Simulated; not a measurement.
# BFH2OSiZn: single points with varied inputs, part 2 of 2

Gaussian basis; the settings change from run to run.

### Step 7. revPBE/def2-SVP

Options: D3(BJ) with three-body dispersion.

File in.yaml:

```yaml
crystal:
  periodic: [false, false, false]
  atoms:
    - {symbol: F, position_ang: [0.243722, -2.271397, 1.514020]}
    - {symbol: B, position_ang: [0.473525, -1.245527, 0.724014]}
    - {symbol: O, position_ang: [-0.497768, -0.357913, 0.406716]}
    - {symbol: Si, position_ang: [-0.234355, 1.001491, -0.628121]}
    - {symbol: Zn, position_ang: [1.875298, -0.173651, -0.464570]}
    - {symbol: H, position_ang: [-0.632110, 2.190690, 0.176153]}
    - {symbol: H, position_ang: [-1.228311, 0.856297, -1.728223]}
basis:
  gaussian: {orbitals: def2-SVP}
hamiltonian: {xc: {name: revPBE}, dispersion: d3bjatm}
```

On the command line:

```
> dft run in.yaml --threads 4 --pin off --events-out ev --progress --plain --max-ram 10444MiB
```

Standard output:

```text
Functional definition: revPBE
  name "revPBE"
  cite "Zhang & Yang, Phys. Rev. Lett. 80, 890 (1998) doi:10.1103/PhysRevLett.80.890"
  cite "Perdew, Burke & Ernzerhof, Phys. Rev. Lett. 77, 3865 (1996) doi:10.1103/PhysRevLett.77.3865"
  parameter kappa = 1.245
  parameter beta = 0.06672455060314922
  exchange = pbe_x(kappa = kappa, mu = beta*pi^2/3)
  correlation = pbe_c(beta = beta)
1115 factors; their error is unknown
mean field evaluation 1: about -61741.3683 eV, gradient 7.4e1 eV
mean field evaluation 2: about -61597.0112 eV, gradient 2.2e2 eV
mean field evaluation 4: about -61750.2358 eV, gradient 2.9e1 eV
mean field evaluation 8: about -61751.6124 eV, gradient 5.0e-1 eV
mean field evaluation 16: about -61751.5420 eV, gradient 1.0e-4 eV
mean field -61751.54203353 eV, -2269.3273130337 hartree, gradient 1.5e-5 eV, S^2 0.000000; 0 other end points of the search recorded, 0 dependent functions left out
reference -61751.54208569 eV, -2269.3273149506 hartree; 34, 34 occupied and 67, 67 virtual orbitals, 1115 factors
Total energy: -61751.90583425 eV, -2269.3406824636 hartree
```

It took 0.9 s on 4 threads of Arm Neoverse V2, shared host; peak memory 0.42 GiB.

### Step 8. B3LYP/6-31G*

This run has atoms shaken by 0.03 Å, D3(BJ) dispersion.

File in.yaml:

```yaml
crystal:
  periodic: [false, false, false]
  atoms:
    - {symbol: F, position_ang: [0.196534, -2.300272, 1.539718]}
    - {symbol: B, position_ang: [0.464620, -1.197040, 0.785617]}
    - {symbol: O, position_ang: [-0.494124, -0.354051, 0.397214]}
    - {symbol: Si, position_ang: [-0.194351, 1.027239, -0.614897]}
    - {symbol: Zn, position_ang: [1.840071, -0.173911, -0.447864]}
    - {symbol: H, position_ang: [-0.672752, 2.204051, 0.208822]}
    - {symbol: H, position_ang: [-1.223955, 0.854966, -1.739902]}
basis:
  gaussian: {orbitals: "6-31G*"}
hamiltonian: {xc: {name: B3LYP}, dispersion: d3bj}
output: {forces: true}
```

Launched as before.

Standard output:

```text
Functional definition: B3LYP
  name "B3LYP"
  cite "Stephens, Devlin, Chabalowski & Frisch, J. Phys. Chem. 98, 11623 (1994) doi:10.1021/j100096a001"
  cite "Becke, Phys. Rev. A 38, 3098 (1988) doi:10.1103/PhysRevA.38.3098"
  cite "Lee, Yang & Parr, Phys. Rev. B 37, 785 (1988) doi:10.1103/PhysRevB.37.785"
  cite "Vosko, Wilk & Nusair, Can. J. Phys. 58, 1200 (1980) doi:10.1139/p80-159"
  parameter a0 = 0.2
  parameter ax = 0.72
  parameter ac = 0.81
  exchange = (1 - a0 - ax)*slater_x + ax*b88_x + a0*exact_x
  correlation = (1 - ac)*vwn_rpa_c + ac*lyp_c
945 factors; integrals over basis functions are off by at most 7.8e-4 eV
mean field evaluation 1: about -61756.8630 eV, gradient 6.5e1 eV
mean field evaluation 2: about -61682.2160 eV, gradient 1.8e2 eV
mean field evaluation 4: about -61763.7324 eV, gradient 1.9e1 eV
mean field evaluation 8: about -61764.3500 eV, gradient 1.0e0 eV
mean field evaluation 16: about -61764.3520 eV, gradient 1.5e-4 eV
mean field -61764.35204371 eV, -2269.7980722250 hartree, gradient 1.6e-5 eV, S^2 0.000000; 0 other end points of the search recorded, 0 dependent functions left out
the calculation of the forces begins
reference -61764.35228496 eV, -2269.7980810907 hartree; 34, 34 occupied and 70, 70 virtual orbitals, 945 factors
Total energy: -61764.64639471 eV, -2269.8088894246 hartree
Atom 0 at     0.196534    -2.300272     1.539718 Å, force     0.423905     1.351591    -0.785377 eV/Å
Atom 1 at     0.464620    -1.197040     0.785617 Å, force     0.232203    -1.721643     0.528535 eV/Å
Atom 2 at    -0.494124    -0.354051     0.397214 Å, force    -0.435199     0.154839     0.258281 eV/Å
Atom 3 at    -0.194351     1.027239    -0.614897 Å, force    -0.843479     0.552031    -0.649180 eV/Å
Atom 4 at     1.840071    -0.173911    -0.447864 Å, force    -0.087895    -0.199473     0.396028 eV/Å
Atom 5 at    -0.672752     2.204051     0.208822 Å, force     0.214080    -0.248342    -0.197910 eV/Å
Atom 6 at    -1.223955     0.854966    -1.739902 Å, force     0.496386     0.110998     0.449623 eV/Å
Dipole moment:     0.548766     0.232020    -0.314201 e Å
```

It took 1.8 s on 4 threads of Arm Neoverse V2, shared host; peak memory 0.42 GiB.

Largest force 1.816 eV/Å, dipole 3.24 D.

### Step 9. rPW86-PBE/aug-cc-pVDZ

Set apart from the defaults: coordinates scaled by 1.25, a grid of angular degree 11, D4 dispersion.

File in.yaml:

```yaml
crystal:
  periodic: [false, false, false]
  atoms:
    - {symbol: F, position_ang: [0.304652, -2.839246, 1.892525]}
    - {symbol: B, position_ang: [0.591906, -1.556908, 0.905018]}
    - {symbol: O, position_ang: [-0.622210, -0.447392, 0.508396]}
    - {symbol: Si, position_ang: [-0.292944, 1.251863, -0.785151]}
    - {symbol: Zn, position_ang: [2.344122, -0.217064, -0.580712]}
    - {symbol: H, position_ang: [-0.790138, 2.738363, 0.220191]}
    - {symbol: H, position_ang: [-1.535389, 1.070371, -2.160279]}
basis:
  gaussian: {orbitals: aug-cc-pVDZ, final_grid: {core_spheres: 5, valence_spheres: 4, degree: 11}}
hamiltonian: {xc: {name: rPW86-PBE}, dispersion: d4}
output: {forces: true}
```

Launched as before.

Standard output:

```text
Functional definition: rPW86-PBE
  name "rPW86-PBE"
  cite "Murray, Lee & Langreth, J. Chem. Theory Comput. 5, 2754 (2009) doi:10.1021/ct900365q"
  cite "Perdew, Burke & Ernzerhof, Phys. Rev. Lett. 77, 3865 (1996) doi:10.1103/PhysRevLett.77.3865"
  parent pbe
  exchange = rpw86_x
  correlation = pbe_c
1598 factors; their error is unknown
mean field evaluation 1: about -61787.8771 eV, gradient 9.8e1 eV
mean field evaluation 2: about -61367.2719 eV, gradient 3.3e2 eV
mean field evaluation 4: about -61787.7464 eV, gradient 9.0e1 eV
mean field evaluation 8: about -61808.1327 eV, gradient 4.4e0 eV
mean field evaluation 16: about -61808.1320 eV, gradient 2.4e-2 eV
mean field -61808.13196909 eV, -2271.4069548075 hartree, gradient 3.2e-5 eV, S^2 0.000000; 1 other end points of the search recorded, 0 dependent functions left out
the calculation of the forces begins
reference -61808.13217714 eV, -2271.4069624531 hartree; 34, 34 occupied and 139, 139 virtual orbitals, 1598 factors
Total energy: -61808.39781192 eV, -2271.4167243514 hartree
Atom 0 at     0.304652    -2.839246     1.892525 Å, force     0.772521     3.868283    -2.949440 eV/Å
Atom 1 at     0.591906    -1.556908     0.905018 Å, force    -3.661903     0.789943     0.593676 eV/Å
Atom 2 at    -0.622210    -0.447392     0.508396 Å, force     3.551913    -1.691203     0.070703 eV/Å
Atom 3 at    -0.292944     1.251863    -0.785151 Å, force    -1.114500    -0.809178     0.916029 eV/Å
Atom 4 at     2.344122    -0.217064    -0.580712 Å, force    -1.529143    -0.232809     0.640411 eV/Å
Atom 5 at    -0.790138     2.738363     0.220191 Å, force     0.504749    -2.049493    -1.186798 eV/Å
Atom 6 at    -1.535389     1.070371    -2.160279 Å, force     1.476363     0.124457     1.915419 eV/Å
Dipole moment:     0.735435     0.468351    -0.557947 e Å
```

Wall time 2.7 s (4 threads of Arm Neoverse V2, shared host); peak memory 0.42 GiB.

Largest force 4.925 eV/Å, dipole 4.97 D.

### Step 10. r2SCAN50/def2-TZVPP

Set apart from the defaults: charge +1, multiplicity 2, D3(BJ) dispersion, relativity set to scalar, the search for lower states set to full.

File in.yaml:

```yaml
crystal:
  periodic: [false, false, false]
  atoms:
    - {symbol: F, position_ang: [0.243722, -2.271397, 1.514020]}
    - {symbol: B, position_ang: [0.473525, -1.245527, 0.724014]}
    - {symbol: O, position_ang: [-0.497768, -0.357913, 0.406716]}
    - {symbol: Si, position_ang: [-0.234355, 1.001491, -0.628121]}
    - {symbol: Zn, position_ang: [1.875298, -0.173651, -0.464570]}
    - {symbol: H, position_ang: [-0.632110, 2.190690, 0.176153]}
    - {symbol: H, position_ang: [-1.228311, 0.856297, -1.728223]}
basis:
  gaussian: {orbitals: def2-TZVPP}
total_charge: 1
magnetization: {spin_polarized: true, initial_magnetization: 1}
hamiltonian: {xc: {name: r2SCAN50}, dispersion: d3bj, pseudopotentials: {relativity: scalar}}
scf: {lower_state_search: full}
output: {forces: true}
```

Same command.

Standard output:

```text
Warning: the engine holds no damping parameters fitted to this dispersion correction and functional, so the run takes those fitted to r2scan50 beside the three-body term, which d3bj leaves out (hamiltonian.dispersion, under Limitations)
Functional definition: r2SCAN50
  name "r2SCAN50"
  cite "Bursch, Neugebauer, Ehlert & Grimme, J. Chem. Phys. 156, 134105 (2022) doi:10.1063/5.0086040"
  cite "Furness, Kaplan, Ning, Perdew & Sun, J. Phys. Chem. Lett. 11, 8208 (2020) doi:10.1021/acs.jpclett.0c02405"
  cite "Furness, Kaplan, Ning, Perdew & Sun, J. Phys. Chem. Lett. 11, 9248 (2020) doi:10.1021/acs.jpclett.0c03077"
  parent r2scan
  parameter a = 0.5
  parameter k0 = 0.174
  parameter k1 = 0.065
  parameter a1 = 4.9479
  exchange = (1 - a)*r2scan_x(k0 = k0, k1 = k1, a1 = a1) + a*exact_x
  correlation = r2scan_c
1629 factors; their error is unknown
mean field evaluation 1: about -62121.8146 eV, gradient 6.5e1 eV
mean field evaluation 2: about -62044.1826 eV, gradient 1.3e2 eV
mean field evaluation 4: about -62135.9798 eV, gradient 1.2e1 eV
mean field evaluation 8: about -62136.4296 eV, gradient 3.0e-1 eV
mean field evaluation 16: about -62136.6913 eV, gradient 8.1e-3 eV
mean field evaluation 32: about -62019.9659 eV, gradient 2.1e2 eV
mean field evaluation 64: about -62136.6913 eV, gradient 2.5e-3 eV
mean field evaluation 96: about -62136.6913 eV, gradient 2.5e-4 eV
mean field evaluation 128: about -62116.2940 eV, gradient 6.4e1 eV
mean field evaluation 160: about -62136.4069 eV, gradient 1.0e0 eV
mean field evaluation 192: about -62136.4324 eV, gradient 7.2e-2 eV
mean field evaluation 224: about -62136.6913 eV, gradient 1.1e-2 eV
mean field evaluation 256: about -62136.6913 eV, gradient 4.9e-4 eV
mean field -62136.69125797 eV, -2283.4812859685 hartree, gradient 6.3e-5 eV, S^2 0.806918; 8 other end points of the search recorded, 0 dependent functions left out
the calculation of the forces begins
reference -62136.69126862 eV, -2283.4812863596 hartree; 34, 33 occupied and 193, 194 virtual orbitals, 1629 factors
Total energy: -62136.74874142 eV, -2283.4833984463 hartree
Relativity: scalar
Atom 0 at     0.243722    -2.271397     1.514020 Å, force     1.167867     1.544586    -1.446751 eV/Å
Atom 1 at     0.473525    -1.245527     0.724014 Å, force    -3.245362    -0.625778     1.454393 eV/Å
Atom 2 at    -0.497768    -0.357913     0.406716 Å, force     1.452589    -0.150812    -0.350125 eV/Å
Atom 3 at    -0.234355     1.001491    -0.628121 Å, force    -2.401192    -0.590909     1.165726 eV/Å
Atom 4 at     1.875298    -0.173651    -0.464570 Å, force     1.385774     0.094339    -0.499929 eV/Å
Atom 5 at    -0.632110     2.190690     0.176153 Å, force     0.790357    -0.202203    -0.256240 eV/Å
Atom 6 at    -1.228311     0.856297    -1.728223 Å, force     0.849966    -0.069223    -0.067075 eV/Å
Dipole moment:     0.571677     0.524336    -0.545944 e Å
```

Run time: 84 s. Hardware: 4 threads of Arm Neoverse V2, shared host; peak memory 1.2 GiB.

Largest force 3.611 eV/Å, ⟨S²⟩ 0.807.

### Step 11. The runs in one table

```
                level  charge  multiplicity               geometry  functions  energy (eV)   time
      BLYP/def2-mTZVP       0             1  relaxed, point charge        123   -61775.866  1.4 s
   B3LYP5/aug-cc-pVDZ      -1             2                 shaken        173   -61767.978   19 s
      B97M-V/def2-SVP       0             1                relaxed        101   -61745.180    9 s
   LC-wPBE/def2-TZVPD       0             1                relaxed        229   -61762.395  3.7 s
       PBE/def2-mTZVP       0             1                relaxed        123   -61757.378    4 s
      revPBE/def2-SVP       0             1                relaxed        101   -61751.906  0.9 s
         B3LYP/6-31G*       0             1                 shaken        104   -61764.646  1.8 s
rPW86-PBE/aug-cc-pVDZ       0             1                 scaled        173   -61808.398  2.7 s
  r2SCAN50/def2-TZVPP       1             2                relaxed        227   -62136.749   84 s
```

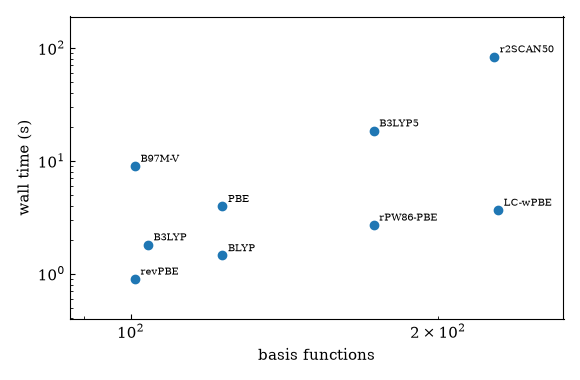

Wall time against the number of basis functions (shared host).

### Step 12. Summary of results

The summary covers parts 1 to 2.

| quantity | value |
| --- | --- |
| runs | 9 |
| quickest | revPBE/def2-SVP, 0.9 s |
| slowest | r2SCAN50/def2-TZVPP, 84 s |
| spread of total energies, same state and geometry | 17.2 eV |

Run time spans a factor of 93, from revPBE/def2-SVP to r2SCAN50/def2-TZVPP. The jobs differ in tasks and options as well as level. Total energies at one charge and spin differ by 17 eV between levels, so only differences within one level mean anything. At the PBE0-D4/def2-TZVP geometry and in the same state, the sound runs without point charges leave forces up to 0.61 eV/Å (B97M-V/def2-SVP), against 4.9 eV/Å where the atoms were moved.
